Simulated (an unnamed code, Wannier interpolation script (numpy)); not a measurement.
# Strain and the Hall conductivities of CoPd, part 2 of 2

How sensitive is the Hall response of CoPd to the lattice?

unnamed code; PBEsol, plane waves, spinors with spin–orbit coupling; Wannier interpolation.

So far. Step 5 (SCF on spinors, the unnamed code): The run ends ferromagnetic, in the typed pattern. Step 6 (Overlaps and projections): The run wrote the overlaps, projections and energies for the next step.

### 7. Sums over the zone

Level of this step: Wannier interpolation of PBEsol plane-wave DFT on spinors with spin-orbit coupling, norm-conserving fully relativistic potentials; rigid bands, intrinsic parts; majority spin along the axis (Wannier interpolation script (numpy)).

The script again builds its own model from the overlaps and sums it.

berry.in

```
seed = w
model = projections
fermi_energy = 20.10777
temperature = 100
threads = 2
electrons = 19
moments = -0.000 -0.000 1.808  -0.000 -0.000 0.270
meshes = 12 12 12  30 30 30  48 48 48
reduce_mesh = true
outer_window = 11.4 63.99
frozen_window = 11.4 23.11
subspace_iterations = 15
spread_steps = 150
start = atomic
broadening = 0.05
plane = -0.5 -0.0 -0.5  1 0 0  0 0 1
plane_points = 61
node_window = 0.2
node_mesh = 14
tight_binding_limit = true
bands_file = bands.tsv
path = 0 0 0  0.5 0.5 0.5  0.81149967 0.18850033 0.5  0.5 -0.18850033 0.18850033  0.5 8e-10 1e-10  0 0 0
check_window = 1.5
```

The run is started by

```console
$ python berry.py berry.in
```

Numbers of over 12 decimals in the logs are rounded to 6 here.

The log of the run:

```text
Wannier interpolation of Berry-phase quantities

 bands 86, functions 36, k-points 216 (6 6 6), neighbours 8
 states in the outer window: 58 to 69; frozen: 20 to 24
 subspace: Omega_I = 23.9909 A^2 after 15 iterations; least singular value of the projections 3.30e-02; spread descent 62 steps; share on the trial orbitals 0.9923
 total spread 38.8978 A^2
   n      centre (A)                     spread (A^2)
   1    0.0000    0.0000    0.0000     1.3764
   2    0.0000    0.0000    0.0000     1.3926
   3    0.0000    0.0000    0.0000     1.7394
   4    0.0000    0.0000    0.0000     1.7737
   5    0.0000    0.0000    0.0000     1.5926
   6    0.0000    0.0000    0.0000     1.6389
[...]
sums are averaged over 12 operations of the point group (6 with time reversal)
 Fermi level of the model for 19 electrons at 100 K: 20.0722 eV (-36 meV from the typed one)

 bands on the path within 1.5 eV of the Fermi level: miss against the run's own, r.m.s. 3.4 meV, largest 36 meV (1074 levels)
 model ready after 52 s

 anomalous Hall conductivity at the Fermi level (S/cm)
   mesh            T = 0: yz          zx          xy    |  T: yz          zx          xy       seconds   points summed
   12   12   12          0.0         0.0       180.6  |         0.0         0.0       140.5       3.4      1728
   30   30   30          0.0         0.0       100.0  |         0.0         0.0        30.4       7.6      4104
   48   48   48          0.0         0.0       -78.2  |         0.0         0.0      -332.2      25.4     14040
 mesh 12 12 12: spin Hall z:xy x:yz y:zx     386.7    2009.1     433.8; orbital     688.2    2530.8    2956.5; Nernst   0.000   0.000  -0.410
 mesh 30 30 30: spin Hall z:xy x:yz y:zx     500.2    2312.5     827.2; orbital     442.0    2725.8    3035.4; Nernst   0.000   0.000  -0.762
 mesh 48 48 48: spin Hall z:xy x:yz y:zx     337.9    1655.0     770.5; orbital     582.8    2591.8    2846.3; Nernst   0.000   0.000  -1.992
 without the off-diagonal position elements, mesh 30 30 30, at T:         0.0         0.0        35.3
 largest part removed by the averaging on the shifted mesh 12 12 12 (noise of model and mesh): ahc 82, shc 798, ohc 309

 at the Fermi level, T = 100 K: states below 18.990, density of states 2.014 /eV a cell
 anomalous Nernst conductivity yz zx xy (A/(m K)):     0.000     0.000    -1.992
 plasma energies xx yy zz (eV):    6.052    6.052    5.974
 spin moment of the model (muB):    0.000    0.000    2.157
 orbital moment about the atoms (muB):   0.0000   0.0000   0.1368
 spin Hall conductivity ((hbar/e) S/cm); rows current, columns field
   x        79.7        0.0        0.0
             0.0      -79.7     1655.0
             0.0     -770.5        0.0
   y         0.0      -79.7    -1655.0
           -79.7        0.0        0.0
           770.5        0.0        0.0
   z         0.0      337.9        0.0
          -337.9        0.0        0.0
             0.0        0.0        0.0
 orbital (atom-centred) Hall conductivity ((hbar/e) S/cm); rows current, columns field
   x      -474.4        0.0        0.0
             0.0      474.4     2591.8
             0.0    -2846.3        0.0
   y         0.0      474.4    -2591.8
           474.4        0.0        0.0
          2846.3        0.0        0.0
   z         0.0      582.8        0.0
          -582.8        0.0        0.0
             0.0        0.0        0.0
[...]
curvature map on 61 x 61 points: largest |Omega| x y z (A^2)      248.0      143.4       78.7

 touching points of neighbouring bands within 0.2 eV: 24 found (23 s; the search isn't exhaustive)
    k (fractional)              lower band  E-EF (eV)  Chern number
  -0.4902  -0.0008  -0.4902       15      -0.184 line or unresolved
  -0.4903  -0.4903  -0.0007       15      -0.184 line or unresolved
  -0.0008  -0.4902  -0.4902       15      -0.184 line or unresolved
  -0.0016   0.0021   0.0021       21       0.187 line or unresolved
   0.0016  -0.0021  -0.0021       21       0.187 line or unresolved
   0.1099   0.1099  -0.4087       18      -0.012 line or unresolved
   0.1098  -0.4088   0.1099       18      -0.012 line or unresolved
  -0.4088   0.1098   0.1099       18      -0.012 line or unresolved
  -0.1645  -0.0655   0.4497       18       0.008 line or unresolved
  -0.0655  -0.1645   0.4497       18       0.008 line or unresolved
  -0.0656   0.4496  -0.1644       18       0.008 line or unresolved
   0.4496  -0.0656  -0.1644       18       0.008 line or unresolved
   0.4498  -0.1645  -0.0655       18       0.008 line or unresolved
  -0.1645   0.4498  -0.0655       18       0.008 line or unresolved
  -0.0022   0.0018  -0.0015       21       0.187 line or unresolved
   0.1645   0.0655  -0.4497       18       0.008 line or unresolved
   0.0655   0.1645  -0.4497       18       0.008 line or unresolved
   0.1645  -0.4498   0.0655       18       0.008 line or unresolved
  -0.4498   0.1645   0.0655       18       0.008 line or unresolved
  -0.4496   0.0656   0.1644       18       0.008 line or unresolved
   0.0656  -0.4496   0.1644       18       0.008 line or unresolved
  -0.1099  -0.1099   0.4087       18      -0.012 line or unresolved
  -0.1098   0.4088  -0.1099       18      -0.012 line or unresolved
   0.4088  -0.1098  -0.1099       18      -0.012 line or unresolved

 done after 128 s
```

It took 2.1 min on 2 threads of Arm Neoverse V1, shared host; peak memory 0.98 GiB; 2.9 min of CPU time.

Counting electrons on the dense mesh moves the Fermi energy by -36 meV from the typed one; the mesh and smearing of the self-consistent run and the miss of the model all enter. All sums of the script use the moved value.

The model follows the run's bands within 1.5 eV of the Fermi energy to 3.4 meV r.m.s. and 36 meV at worst, inside the 50 and 400 meV that were set as limits.

On the meshes from coarse to fine the Hall conductivity along the spin axis at 100 K reads 141, 30 and -332 S/cm. The last step changes it by about 109 %, so the sum is not converged.

On the meshes from coarse to fine the spin Hall component z:xy at 100 K reads 387, 500 and 338 (hbar/e) S/cm. The last step changes it by about 48 %, so the sum is not converged.

### 8. The other members

The remaining members follow the same steps, on meshes that follow the cell. Their meshes and the values on the three meshes of the zone sum are listed; a run whose values don't stand shows the reason.

```csv
run,SCF mesh,Wannier mesh,finest sum,net moment (μB),"Hall value where the run is magnetic, else spin Hall, on the three meshes"
axial strain -0.040,9×9×9,6×6×6,42×42×42,2.13,"248, -371, 18"
axial strain -0.020,9×9×9,6×6×6,48×48×48,2.11,"45, -21, -12"
axial strain +0.080,9×9×9,6×6×6,48×48×48,2.14,"-498, -969, -821"
```

### 9. Side by side

```csv
run,Hall conductivity along the spin axis (S/cm),spin Hall conductivity ((hbar/e) S/cm),"miss along the path near the Fermi energy, r.m.s. (eV)",core-minutes
unstrained,-220,316,0.00337,42
volume strain -0.060,-332,338,0.00337,39
axial strain -0.040,18,299,0.00252,16
axial strain -0.020,-12,329,0.00279,18
axial strain +0.080,-821,263,0.00423,40
```

The runs together. The anomalous Hall conductivity by shift of the Fermi energy, zero at the neutral filling:

```csv
shift of the Fermi energy (eV),unstrained (S/cm),volume strain -0.060 (S/cm),axial strain -0.040 (S/cm),axial strain -0.020 (S/cm),axial strain +0.080 (S/cm)
-1.50,-630,-794,-768,-426,-1572
-1.25,-1812,-1739,-1849,-2295,-844
-1.00,-2961,-2059,-2425,-2584,-1500
-0.75,-1297,-1701,-1655,-1313,-1526
-0.50,-891,-663,-361,-1056,-897
-0.25,-499,-404,-35.5,-163,-1179
0.00,-220,-332,18.4,-12.4,-821
0.25,278,252,392,228,-387
0.50,463,235,757,434,476
0.75,1306,1604,1597,1610,723
1.00,538,897,374,392,1110
1.25,181,208,154,168,200
1.50,97.8,115,92.2,96.1,103
```

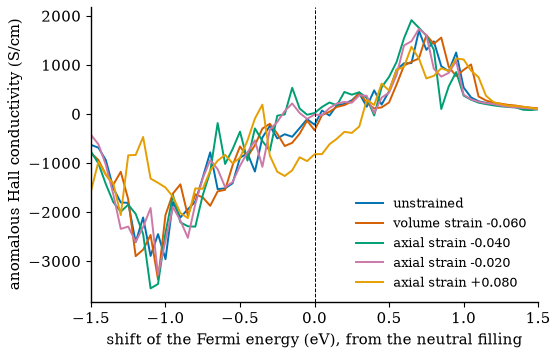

Anomalous Hall conductivity against shift of the Fermi energy.

### 10. Outcome

```yaml
hall_conductivity_along_the_spin_axis_unstrained: -220 S/cm, in doubt
hall_conductivity_along_the_spin_axis_volume_strain_minus_0p060: -332 S/cm, in doubt
hall_conductivity_along_the_spin_axis_axial_strain_minus_0p040: 18 S/cm, in doubt
hall_conductivity_along_the_spin_axis_axial_strain_minus_0p020: -12 S/cm, in doubt
hall_conductivity_along_the_spin_axis_axial_strain_plus_0p080: -821 S/cm, in doubt
```

What this shows: The Hall conductivity along the spin axis spans -821 to 18, but some of these values are in doubt, so no trend is shown. Atoms moved with the cell and were not relaxed. In doubt for unstrained: the Hall value (not converged in the mesh; on the coarsest mesh the averaging over the point group removed a part that isn't small against it) and the spin Hall value (not converged in the mesh; on the coarsest mesh the averaging over the point group removed a part that isn't small against it). In doubt for volume strain -0.060: the Hall value (not converged in the mesh) and the spin Hall value (not converged in the mesh; on the coarsest mesh the averaging over the point group removed a part that isn't small against it). In doubt for axial strain -0.040: the Hall value (not converged in the mesh; on the coarsest mesh the averaging over the point group removed a part that isn't small against it) and the spin Hall value (not converged in the mesh; on the coarsest mesh the averaging over the point group removed a part that isn't small against it). In doubt for axial strain -0.020: the Hall value (the coarsest mesh lies far off, so two meshes alone agree; on the coarsest mesh the averaging over the point group removed a part that isn't small against it) and the spin Hall value (not converged in the mesh; on the coarsest mesh the averaging over the point group removed a part that isn't small against it). In doubt for axial strain +0.080: the Hall value (not converged in the mesh; on the coarsest mesh the averaging over the point group removed a part that isn't small against it) and the spin Hall value (not converged in the mesh; on the coarsest mesh the averaging over the point group removed a part that isn't small against it). The net moments of the self-consistent runs, an atom, are 1.05 μB (unstrained), 1.05 μB (volume strain -0.060), 1.06 μB (axial strain -0.040), 1.06 μB (axial strain -0.020) and 1.07 μB (axial strain +0.080). The last mesh step of the sums reaches 390 S/cm, and differences under that aren't resolved. The key l_leaves_out is set in some of the runs alone, so the orbital Hall values in their logs rest on different operators. Axial strain changes the main axis by the stated share at fixed volume. Only the intrinsic part is computed; wherever there are carriers, scattering adds side-jump and skew parts of either sign. The typed magnetic state was kept; it was not shown to be the lowest, and a real sample may order otherwise. The cell comes from a database of computed structures and need not be a phase that has been made.

[Logs and program files are shortened in this print: banners, set-up blocks, solver, clock and traceback lines can be left out without a mark of their own.]

[Logs are printed without paths, hosts, clocks, repeated set-up lines and the standing remarks that a program may print on its own settings, such as how far it seeks lower states.]

[Hosts, paths, dates, database ids (printed as entryN), source tags and the programs' standing remarks are cut or masked in the printed files.]

[Where a cell is said to come from a database of computed structures, the database is the Materials Project.]

[Lattice constants of own cells that a recipe calls measured were typed without a cited source.]
